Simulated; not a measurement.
# MgCu3 (I4/mmm): convergence test of the plane-wave cutoff in Python

How high a cutoff does MgCu3 (I4/mmm) need? Aim: a convergence test of the plane-wave cutoff, for MgCu3 (I4/mmm), run from a script.

Computed with an electronic-structure code, driven from Python. Level of theory: DFT r2SCAN, plane waves, PAW.

**1. The system**

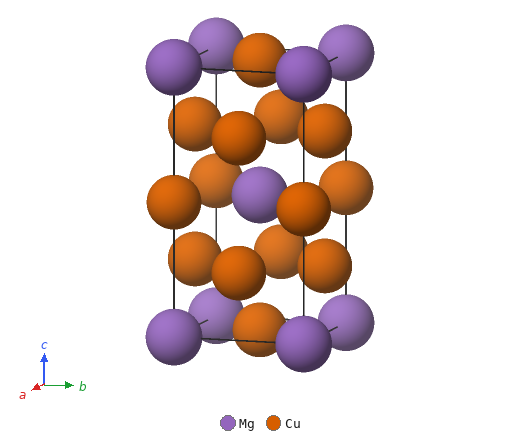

The structure that the script starts from, seen slightly off an axis (magnesium purple, copper orange). The cell is the conventional one. Atoms on cell faces are repeated.

No structure file is read: the coordinates are typed or built in the script.

**2. The script**

The input, mgcu3_ecut.py:

```python
import warnings

import dft as az
from tabulate import tabulate

warnings.simplefilter("ignore", az.DeckWarning)

crystal = (
    az.Lattice.from_parameters(4.561653, 4.561653, 4.561653, alpha=131.89994, beta=131.89994, gamma=70.38711)
    .atom("Mg", [0.0, 0.0, 0.0])
    .atom("Cu", [0.5, 0.5, 0.0])
    .atom("Cu", [0.75, 0.25, 0.5])
    .atom("Cu", [0.25, 0.75, 0.5])
)

base = (
    crystal.calculation()
    .functional("r2scan")
    .occupations("Marzari-Vanderbilt", width=0.1)
    .kpoints(9)
    .forces()
    .stress()
)

rows = []
for value in [250, 325, 400, 475]:
    summary = base.basis(value).run(threads=1).report
    rows.append((value, summary["free_energy_ev"] / len(summary["lattice"]["sites"]), summary["n_iterations"], sum(summary["stress_gpa"][i][i] for i in range(3)) / 3, max(abs(f) for row in summary["forces_ev_ang"] for f in row), summary["n_pw"]))

print(tabulate(rows, headers=["cutoff (eV)", "F/atom (eV)", "iterations", "P (GPa)", "max component (eV/A)", "plane waves"], floatfmt=".4f", tablefmt="simple"))

for row in rows[:-1]:
    shift = 1000 * (row[1] - rows[-1][1])
    print(f"{row[0]}: {shift:+.2f} meV/atom" + ("  (within 2 meV)" if abs(shift) < 2 else ""))
```

**3. What the engine is handed**

The package turns the script's settings into the engine's input (first run):

```yaml
crystal:
  lattice:
    a: 4.561653
    b: 4.561653
    c: 4.561653
    alpha: 131.89994
    beta: 131.89994
    gamma: 70.38711
  atoms:
    - { symbol: Mg, position: [0.0, 0.0, 0.0] }
    - { symbol: Cu, position: [0.5, 0.5, 0.0] }
    - { symbol: Cu, position: [0.75, 0.25, 0.5] }
    - { symbol: Cu, position: [0.25, 0.75, 0.5] }
basis:
  ecutwfc: 250.0
kpoints:
  mp_grid:
    grid: [9, 9, 9]
hamiltonian:
  xc: r2scan
scf:
  occupations:
    method: cold
    width: 0.1
output:
  forces: true
  stress: true
```

**4. Running it**

Run with:

```bash
$ python mgcu3_ecut.py
```

What it wrote:

```text
  cutoff (eV)    F/atom (eV)    iterations    P (GPa)    max component (eV/A)    plane waves
-------------  -------------  ------------  ---------  ----------------------  -------------
          250     -5453.1745            10     4.3929                  0.0000            445
          325     -5455.0076            10     0.3926                  0.0000            695
          400     -5455.0519             9     0.3793                  0.0000            929
          475     -5455.0543             9     0.3884                  0.0000           1225
250: +1879.85 meV/atom
325: +46.71 meV/atom
400: +2.45 meV/atom
```

Run time: 62 s. Hardware: 1 thread of Arm Neoverse V2, shared host; peak memory 0.69 GiB.

**5. Inputs of later runs**

The engine's inputs for the other runs:

Run 2, against run 1:

```diff
@@ -15 +15 @@
-  ecutwfc: 250.0
+  ecutwfc: 325.0
```

Run 3, against run 1:

```diff
@@ -15 +15 @@
-  ecutwfc: 250.0
+  ecutwfc: 400.0
```

Run 4, against run 1:

```diff
@@ -15 +15 @@
-  ecutwfc: 250.0
+  ecutwfc: 475.0
```

**6. The runs side by side**

From the records of these 4 runs:

| run | cutoff (eV) | energy from run 4 (meV/atom) | pressure (GPa) | SCF cycles | CPU time (s) |
| --- | --- | --- | --- | --- | --- |
| 1 | 250 | 1879.85 | 4.39 | 10 | 9.3 |
| 2 | 325 | 46.71 | 0.39 | 10 | 13 |
| 3 | 400 | 2.45 | 0.38 | 9 | 17 |
| 4 | 475 | 0.00 | 0.39 | 9 | 22 |

Energies are free energies F = E - TS of the smeared occupations. 

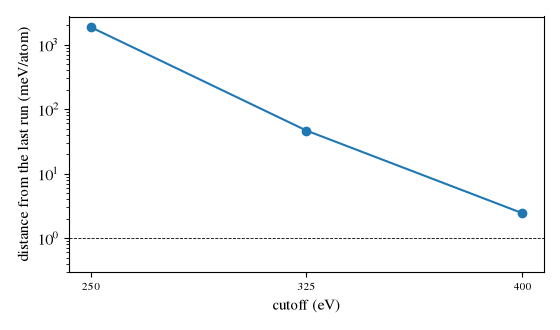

How far each run lies from the last one; the dashed line marks 1 meV/atom.

**7. Summary of results**

```
                              quantity           value
                         runs compared               4
       last run but one, from the last  +2.45 meV/atom
within 5 meV/atom of the last run from             400
```

What this shows: Runs 1, 2, 3, 4: each has a cutoff under the recommended one, so what rests on them isn't a property of the system. From cutoff 400 eV on it stays within 5 meV/atom of the last run, but not within 1. The energy falls with every larger basis, as the variational principle has it. What to keep in mind:
- The mesh is modest for a metal, so energies can be off by several to tens of meV an atom and pressures by half a GPa or more; differences at equal mesh fare better.
- Forces vanish by symmetry here and test nothing.
- Pressure is positive in compression.
- This cell is a computed structure, which may not be the phase found in nature.
- Shifts are counted from the last row, which is itself no proven limit.
